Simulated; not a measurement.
**Geometry relaxation, with input and output: C₁₂H (part 1 of 3)**

C₁₂H (slab, 13 atoms in the cell), computed with DFT PBEsol, scalar-relativistic, plane waves, PAW, PAW set soft_1, spin-polarised.

The structure derives from an entry of the Crystallography Open Database. The input holds or restrains some coordinates. Forces given for the steps count only the free coordinates. Figures and captions count atoms from 1; the log counts them from 0 in places.

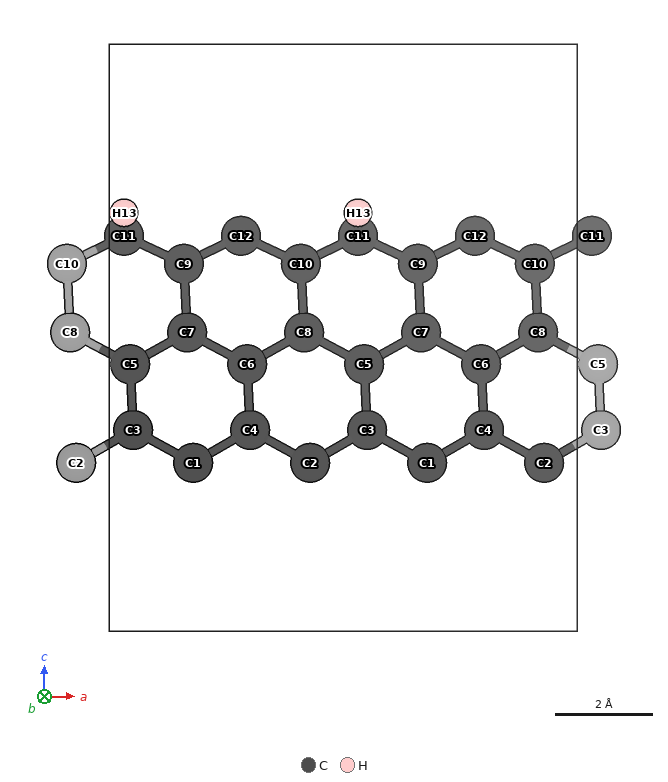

The starting structure (ball-and-stick view of the 2 × 1 repeat of the cell, with the vacuum cut short, along the b axis; neighbours outside the cell are drawn fainter; atoms are numbered from 1 in the order of the input). An atom can appear more than once, as a periodic image.

### Input file
```yaml
crystal:
  lattice:
    - [4.9173188109, 0.0, 0.0]
    - [0.6146780514, 3.8391258797, 0.0]
    - [0.0, 0.0, 20.2108743161]
  atoms:
    - { symbol: C, position: [0.3590054871, 0.1281660241, 0.1979132588] }
    - { symbol: C, position: [0.8590054871, 0.1281660241, 0.1979132588] }
    - { symbol: C, position: [0.1025532572, 0.1794433159, 0.2316595767] }
    - { symbol: C, position: [0.6025532572, 0.1794433159, 0.2316595767] }
    - { symbol: C, position: [0.0897848593, 0.2819706941, 0.2991343083] }
    - { symbol: C, position: [0.5897848593, 0.2819706941, 0.2991343083] }
    - { symbol: C, position: [0.3334002075, 0.3331078549, 0.3318096857] }
    - { symbol: C, position: [0.8334002075, 0.3331078549, 0.3318096857] }
    - { symbol: C, position: [0.3193211503, 0.4460785665, 0.4022878746] }
    - { symbol: C, position: [0.8193211503, 0.4460785665, 0.4022878746] }
    - { symbol: C, position: [0.0634071465, 0.4935789343, 0.4309993808] }
    - { symbol: C, position: [0.5634071465, 0.4935789343, 0.4309993808] }
    - { symbol: H, position: [0.0634071465, 1.2435789343, 0.4546254668], spin: 1.0 }
basis:
  ecutwfc: 420
kpoints:
  mp_grid: { grid: [6, 7, 1] }
hamiltonian:
  xc: pbesol
  pseudopotentials: { kind: paw, paw: { folder: soft_1 } }
scf:
  occupations: { method: gaussian, width: 0.05 }
output:
  forces: true
  eigenvalues: true
  populations: true
magnetization:
  spin_polarized: true
relax:
  adjacent_minimum: "off"
  f_tol: 0.025
  max_steps: 16
  constraints:
    - { sites: [0, 1, 2, 3, 4, 5, 6, 7, 8, 9, 10, 11] }
    - { sites: [12], fix: xy }
efield:
  axis: 3
  dipole_correction: true
  ramp_width: 0.04
```

Launched with:
```bash
dft run input.yaml --threads 2 --pin off --max-ram 6144MiB --backend cpu --events-out ev --progress --plain --runs-dir out
```

### Log
```
Warning: [file] the record states the generating functional pbe (its physics header spells it `PBE`), which answers neither for hamiltonian.xc's functional nor for the pbesol family's — results may be inconsistent (PPs are generated against a specific XC)
Warning: [file] the record states the generating functional pbe (its physics header spells it `PBE`), which answers neither for hamiltonian.xc's functional nor for the pbesol family's — results may be inconsistent (PPs are generated against a specific XC)
Engine: dft, x86_64-unknown-linux-gnu
Pseudopotentials: kind: paw
Pseudopotential: C, paw, valence charge 4, recommended cutoff 420 eV (normal), [file]
Pseudopotential: H, paw, valence charge 1, recommended cutoff 420 eV (normal), [file]
Functional definition: PBEsol
  exchange = pbesol_x
  correlation = pbesol_c
Crystal: 13 atoms, lattice volume = 381.545 Å³
Basis set: ecut = 420 eV, 7491 PW (Γ), exchange–correlation on 72×54×288 points (8 copies of the dense FFT grid, shifted against one another)
Bands: 38, of which v1, the nominal top of the filled ones, is band 25 counted from 1 (24 counted from 0)
Symmetry: 1 space group operations
k-points: 22 of 42 (time reversal used)
Non-local potential: C, projectors of the file, l = 0: 2, l = 1: 2, l = 2: 1
Non-local potential: H, projectors of the file, l = 0: 2, l = 1: 1
PAW form: soft (Blöchl's): semilocal exchange-correlation on the pseudo side does not see the compensation charge
PAW frozen core: C, regenerated for the run's functional, and the local potential with it (the file was generated under x = pbe(κ = 0.804, μ = 0.2195149727645171), c = pbe(β = 0.06672455060314922))
PAW one-centre angular grid: C, 110 points (default); XC on 64 Gauss nodes
PAW one-centre angular grid: H, 110 points (default); XC on 64 Gauss nodes
Initial density: superposition of atomic densities (neutral atoms: chi_scale 0, normalization atom)
Starting moments: Σ|m| = 1 μB on 1 of 13 sites
Initial wavefunctions: pseudopotential atomic-orbital guess
Functional: x = pbesol(κ = 0.804, μ = 0.12345679012345678), c = pbesol(β = 0.046)
SCF iter   1: F=—  HF=-2969.006202 eV  |F-HF|=—  |Δ(HF+E_count)|=         —  Δρ=3.63e-2 (↑3.43e-2 ↓3.63e-2)  dr2=1.73e1  dr2_m=3.01e-1  M=0.147 μB ∫|m|=0.265 μB  β_m=0.30  ethr=3.10e-3  p=0.000 e·Å  D=1.20e-6 V/Å  ΔV_dip=-0.00 eV  dr2_dipole=2.86e-3  V_vac-E_F(+/−)=8.69/8.69 eV  ⟨swp⟩=8.2  Hψ=9449  notcnv=0  defer=89
efield: sawtooth ramp at fractional position 0.8063 (placed from the atoms, in the widest stretch of the axis that holds none; the zero of the levels goes with the place), width 0.0400; the density the first Hamiltonian is built on has a dipole p = 0.000 e·Å; the dipole correction subtracts the counter field D = 1.20e-6 V/Å, which shifts the + side's vacuum level by -0.00 eV against the − side's; the planar-averaged density in the ramp window peaks in size at 1.3e-6 e/Å³
preconditioner: auto → LDOS  [metal: Δε(μ)=0.016 eV  Ē_g=14.666 eV  σ=0.050 eV  W_gap=0.18  n_scr=46 (ndim 8)  ℏωp=13.3 eV  f_vac=0.598  D(μ)=13.47/eV (n_scr^D=104)]
spin=Collinear: LDOS preconditioning applied to the charge; magnetization (m = ρ↑ − ρ↓) channel mixes plain (no charge-response kernel on spin).
SCF iter   2: F=—  HF=-2965.716570 eV  |F-HF|=—  |Δ(HF+E_count)|=    3.29e0  Δρ=2.50e-2 (↑2.35e-2 ↓2.50e-2)  dr2=8.69e0  dr2_m=1.75e-1  M=0.155 μB ∫|m|=0.266 μB  β_m=0.30  ethr=3.10e-3  p=0.053 e·Å  D=2.50e-2 V/Å  ΔV_dip=-0.51 eV  dr2_dipole=7.44e-2  V_vac-E_F(+/−)=7.98/8.48 eV  ⟨swp⟩=2.3  Hψ=3291  notcnv=0  defer=329  κ⁻¹=1.0e0(r=1)
SCF iter   3: F=—  HF=-2963.036118 eV  |F-HF|=—  |Δ(HF+E_count)|=    2.68e0  Δρ=1.07e-2 (↑9.56e-3 ↓1.07e-2)  dr2=1.78e0  dr2_m=9.81e-2  M=0.176 μB ∫|m|=0.306 μB  β_m=0.30  ethr=3.10e-3  p=0.139 e·Å  D=6.59e-2 V/Å  ΔV_dip=-1.33 eV  dr2_dipole=6.11e-2  V_vac-E_F(+/−)=6.74/8.07 eV  ⟨swp⟩=3.0  Hψ=2824  notcnv=0  defer=329  κ⁻¹=5.4e-2(r=2)
SCF iter   4: F=—  HF=-2962.865314 eV  |F-HF|=—  |Δ(HF+E_count)|=   1.71e-1  Δρ=6.93e-3 (↑6.65e-3 ↓6.93e-3)  dr2=7.19e-1  dr2_m=6.50e-2  M=0.199 μB ∫|m|=0.414 μB  β_m=0.30  ethr=3.10e-3  p=0.166 e·Å  D=7.87e-2 V/Å  ΔV_dip=-1.59 eV  dr2_dipole=7.04e-2  V_vac-E_F(+/−)=6.18/7.77 eV  ⟨swp⟩=3.4  Hψ=2942  notcnv=0  defer=325  κ⁻¹=8.3e-4(r=3)
SCF iter   5: F=—  HF=-2962.897994 eV  |F-HF|=—  |Δ(HF+E_count)|=   3.27e-2  Δρ=5.50e-3 (↑5.38e-3 ↓5.50e-3)  dr2=3.71e-1  dr2_m=5.81e-2  M=0.208 μB ∫|m|=0.605 μB  β_m=0.30  ethr=1.47e-3  p=0.150 e·Å  D=7.11e-2 V/Å  ΔV_dip=-1.44 eV  dr2_dipole=2.17e-2  V_vac-E_F(+/−)=6.04/7.48 eV  ⟨swp⟩=1.3  Hψ=1387  notcnv=0  defer=325  κ⁻¹=6.2e-4(r=4)
SCF iter   6: F=—  HF=-2962.894934 eV  |F-HF|=—  |Δ(HF+E_count)|=   3.06e-3  Δρ=5.20e-3 (↑5.20e-3 ↓5.11e-3)  dr2=9.65e-2  dr2_m=7.52e-2  M=0.167 μB ∫|m|=0.920 μB  β_m=0.30  ethr=7.57e-4  p=0.115 e·Å  D=5.46e-2 V/Å  ΔV_dip=-1.10 eV  dr2_dipole=4.00e-4  V_vac-E_F(+/−)=5.86/6.96 eV  ⟨swp⟩=3.0  Hψ=2281  notcnv=0  defer=329  κ⁻¹=4.6e-4(r=5)
SCF iter   7: F=—  HF=-2962.942257 eV  |F-HF|=—  |Δ(HF+E_count)|=   4.73e-2  Δρ=6.59e-3 (↑6.59e-3 ↓6.06e-3)  dr2=3.19e-2  dr2_m=1.33e-1  M=-0.018 μB ∫|m|=1.390 μB  β_m=0.30  ethr=1.97e-4  p=0.100 e·Å  D=4.74e-2 V/Å  ΔV_dip=-0.96 eV  dr2_dipole=8.64e-6  V_vac-E_F(+/−)=5.78/6.74 eV  ⟨swp⟩=2.2  Hψ=2137  notcnv=0  defer=345  κ⁻¹=8.1e-5(r=6)
SCF iter   8: F=—  HF=-2963.038373 eV  |F-HF|=—  |Δ(HF+E_count)|=   9.61e-2  Δρ=8.24e-3 (↑8.24e-3 ↓7.25e-3)  dr2=3.04e-2  dr2_m=2.06e-1  M=-0.250 μB ∫|m|=1.887 μB  β_m=0.30  ethr=6.51e-5  p=0.089 e·Å  D=4.24e-2 V/Å  ΔV_dip=-0.86 eV  dr2_dipole=2.25e-3  V_vac-E_F(+/−)=5.76/6.62 eV  ⟨swp⟩=2.4  Hψ=2274  notcnv=0  defer=345
Mixer restart at iter 8: flushing history
spin-set hold released at iteration 8 (site moments contracting): the magnetisation degrees of freedom join the quasi-Newton model from the next iteration; the mixer history was flushed
SCF iter   9: F=—  HF=-2963.166730 eV  |F-HF|=—  |Δ(HF+E_count)|=   1.28e-1  Δρ=9.31e-3 (↑9.31e-3 ↓6.49e-3)  dr2=2.30e-1  dr2_m=2.12e-1  M=-0.397 μB ∫|m|=2.228 μB  β_m=0.65  ethr=6.20e-5  p=0.089 e·Å  D=4.22e-2 V/Å  ΔV_dip=-0.85 eV  dr2_dipole=6.72e-2  V_vac-E_F(+/−)=5.70/6.55 eV  ⟨swp⟩=2.9  Hψ=2291  notcnv=0  defer=345
density mixer auto → msr1: a metal under ldos (density of states about μ 1.11 of a free-electron gas's, 46 screened modes)
SCF iter  10: F=—  HF=-2963.401949 eV  |F-HF|=—  |Δ(HF+E_count)|=   2.35e-1  Δρ=9.57e-3 (↑9.57e-3 ↓4.53e-3)  dr2=1.04e0  dr2_m=1.50e-1  M=-0.660 μB ∫|m|=2.652 μB  β_m=0.82  ethr=6.20e-5  p=0.084 e·Å  D=3.99e-2 V/Å  ΔV_dip=-0.81 eV  dr2_dipole=3.38e-1  V_vac-E_F(+/−)=5.54/6.35 eV  ⟨swp⟩=2.5  Hψ=2723  notcnv=0  defer=347  recentre
SCF iter  11: F=—  HF=-2963.310600 eV  |F-HF|=—  |Δ(HF+E_count)|=   9.13e-2  Δρ=7.66e-3 (↑7.66e-3 ↓4.84e-3)  dr2=1.65e-1  dr2_m=1.33e-1  M=-0.560 μB ∫|m|=2.378 μB  β_m=0.73  ethr=6.20e-5  p=0.063 e·Å  D=2.97e-2 V/Å  ΔV_dip=-0.60 eV  dr2_dipole=4.73e-2  V_vac-E_F(+/−)=5.71/6.31 eV  ⟨swp⟩=2.6  Hψ=2895  notcnv=0  defer=351
SCF iter  12: F=—  HF=-2963.403303 eV  |F-HF|=—  |Δ(HF+E_count)|=   9.27e-2  Δρ=5.86e-3 (↑5.86e-3 ↓3.70e-3)  dr2=8.95e-2  dr2_m=7.83e-2  M=-0.641 μB ∫|m|=2.521 μB  β_m=0.86  ethr=6.20e-5  p=0.046 e·Å  D=2.19e-2 V/Å  ΔV_dip=-0.44 eV  dr2_dipole=2.45e-2  V_vac-E_F(+/−)=5.69/6.13 eV  ⟨swp⟩=2.3  Hψ=2508  notcnv=0  defer=351
SCF iter  13: F=—  HF=-2963.510085 eV  |F-HF|=—  |Δ(HF+E_count)|=   1.07e-1  Δρ=4.79e-3 (↑4.79e-3 ↓3.16e-3)  dr2=4.48e-2  dr2_m=5.04e-2  M=-0.891 μB ∫|m|=2.958 μB  β_m=0.84  ethr=6.20e-5  p=0.031 e·Å  D=1.47e-2 V/Å  ΔV_dip=-0.30 eV  dr2_dipole=7.81e-3  V_vac-E_F(+/−)=5.62/5.91 eV  ⟨swp⟩=2.5  Hψ=3032  notcnv=0  defer=354
SCF iter  14: F=—  HF=-2963.588752 eV  |F-HF|=—  |Δ(HF+E_count)|=   7.87e-2  Δρ=3.51e-3 (↑3.11e-3 ↓3.51e-3)  dr2=2.59e-2  dr2_m=3.32e-2  M=-1.010 μB ∫|m|=3.388 μB  β_m=0.97  ethr=6.20e-5  p=0.009 e·Å  D=4.31e-3 V/Å  ΔV_dip=-0.09 eV  dr2_dipole=6.45e-6  V_vac-E_F(+/−)=5.61/5.70 eV  ⟨swp⟩=2.7  Hψ=2800  notcnv=0  defer=355
SCF iter  15: F=—  HF=-2963.661305 eV  |F-HF|=—  |Δ(HF+E_count)|=   7.26e-2  Δρ=3.63e-3 (↑1.84e-3 ↓3.63e-3)  dr2=8.25e-2  dr2_m=2.32e-2  M=-1.000 μB ∫|m|=3.920 μB  β_m=0.16  ethr=5.29e-5  p=-0.018 e·Å  D=-8.47e-3 V/Å  ΔV_dip=0.17 eV  dr2_dipole=2.15e-2  V_vac-E_F(+/−)=5.59/5.41 eV  ⟨swp⟩=2.1  Hψ=2926  notcnv=0  defer=358
SCF iter  16: F=—  HF=-2963.682211 eV  |F-HF|=—  |Δ(HF+E_count)|=   2.09e-2  Δρ=2.58e-3 (↑1.78e-3 ↓2.58e-3)  dr2=3.22e-2  dr2_m=1.33e-2  M=-1.000 μB ∫|m|=4.109 μB  β_m=0.35  ethr=5.29e-5  p=-0.022 e·Å  D=-1.06e-2 V/Å  ΔV_dip=0.21 eV  dr2_dipole=6.51e-3  V_vac-E_F(+/−)=5.58/5.37 eV  ⟨swp⟩=2.7  Hψ=2909  notcnv=0  defer=369
SCF iter  17: F=—  HF=-2963.683484 eV  |F-HF|=—  |Δ(HF+E_count)|=   1.27e-3  Δρ=2.17e-3 (↑2.17e-3 ↓1.74e-3)  dr2=9.84e-3  dr2_m=1.11e-2  M=-1.000 μB ∫|m|=4.507 μB  β_m=0.62  ethr=5.29e-5  p=-0.048 e·Å  D=-2.27e-2 V/Å  ΔV_dip=0.46 eV  dr2_dipole=2.22e-3  V_vac-E_F(+/−)=5.48/5.02 eV  ⟨swp⟩=3.4  Hψ=3154  notcnv=0  defer=373
SCF iter  18: F=—  HF=-2963.694562 eV  |F-HF|=—  |Δ(HF+E_count)|=   1.11e-2  Δρ=1.99e-3 (↑9.95e-4 ↓1.99e-3)  dr2=2.29e-2  dr2_m=6.70e-3  M=-1.000 μB ∫|m|=4.191 μB  β_m=0.56  ethr=2.01e-5  p=-0.019 e·Å  D=-8.79e-3 V/Å  ΔV_dip=0.18 eV  dr2_dipole=5.22e-3  V_vac-E_F(+/−)=5.50/5.32 eV  ⟨swp⟩=3.4  Hψ=3675  notcnv=0  defer=380
SCF iter  19: F=—  HF=-2963.700698 eV  |F-HF|=—  |Δ(HF+E_count)|=   6.14e-3  Δρ=1.21e-3 (↑6.02e-4 ↓1.21e-3)  dr2=8.90e-3  dr2_m=2.50e-3  M=-1.000 μB ∫|m|=4.280 μB  β_m=0.72  ethr=2.01e-5  p=-0.020 e·Å  D=-9.31e-3 V/Å  ΔV_dip=0.19 eV  dr2_dipole=2.25e-3  V_vac-E_F(+/−)=5.46/5.28 eV  ⟨swp⟩=2.2  Hψ=2100  notcnv=0  defer=379
SCF iter  20: F=—  HF=-2963.702980 eV  |F-HF|=—  |Δ(HF+E_count)|=   2.28e-3  Δρ=7.40e-4 (↑3.50e-4 ↓7.40e-4)  dr2=3.31e-3  dr2_m=8.89e-4  M=-1.000 μB ∫|m|=4.336 μB  β_m=0.80  ethr=1.82e-5  p=-0.018 e·Å  D=-8.73e-3 V/Å  ΔV_dip=0.18 eV  dr2_dipole=7.66e-4  V_vac-E_F(+/−)=5.43/5.26 eV  ⟨swp⟩=2.0  Hψ=1616  notcnv=0  defer=379
SCF iter  21: F=—  HF=-2963.703936 eV  |F-HF|=—  |Δ(HF+E_count)|=   9.56e-4  Δρ=2.84e-4 (↑1.44e-4 ↓2.84e-4)  dr2=5.48e-4  dr2_m=1.29e-4  M=-1.000 μB ∫|m|=4.381 μB  β_m=0.78  ethr=6.75e-6  p=-0.018 e·Å  D=-8.57e-3 V/Å  ΔV_dip=0.17 eV  dr2_dipole=1.33e-4  V_vac-E_F(+/−)=5.41/5.24 eV  ⟨swp⟩=2.6  Hψ=2307  notcnv=0  defer=379
SCF iter  22: F=—  HF=-2963.704086 eV  |F-HF|=—  |Δ(HF+E_count)|=   1.51e-4  Δρ=7.84e-5 (↑2.75e-5 ↓7.84e-5)  dr2=6.59e-5  dr2_m=7.71e-6  M=-1.000 μB ∫|m|=4.401 μB  β_m=0.85  ethr=1.12e-6  p=-0.018 e·Å  D=-8.57e-3 V/Å  ΔV_dip=0.17 eV  dr2_dipole=1.69e-5  V_vac-E_F(+/−)=5.40/5.23 eV  ⟨swp⟩=2.2  Hψ=2172  notcnv=0  defer=379
SCF iter  23: F=-2963.704090 eV  HF=-2963.704091 eV  |F-HF|=1.48e-6  |Δ(HF+E_count)|=   4.65e-6  Δρ=1.44e-5 (↑1.44e-5 ↓1.38e-5)  dr2=2.32e-6  dr2_m=3.71e-7  M=-1.000 μB ∫|m|=4.406 μB  ethr=3.19e-8  p=-0.018 e·Å  D=-8.37e-3 V/Å  ΔV_dip=0.17 eV  dr2_dipole=1.48e-7  V_vac-E_F(+/−)=5.40/5.23 eV  ⟨swp⟩=23.2  Hψ=14720  notcnv=0
SCF 1 converged in 23 iterations: F = -2963.704090 eV  dr2 = 2.32e-6
  greatest PAW one-centre occupation: 0.723 electrons in one spin orbital (limit 2), on the C atom at site 1 (counted from 0), in its partial waves of l = 0
```

The PBEsol relaxation behind this (13 atoms in its input) took 95 s of wall time on 2 threads of Intel Xeon 6975P-C (Granite Rapids), with a peak memory of 0.93 GiB. The host was shared, and the program was a development build.
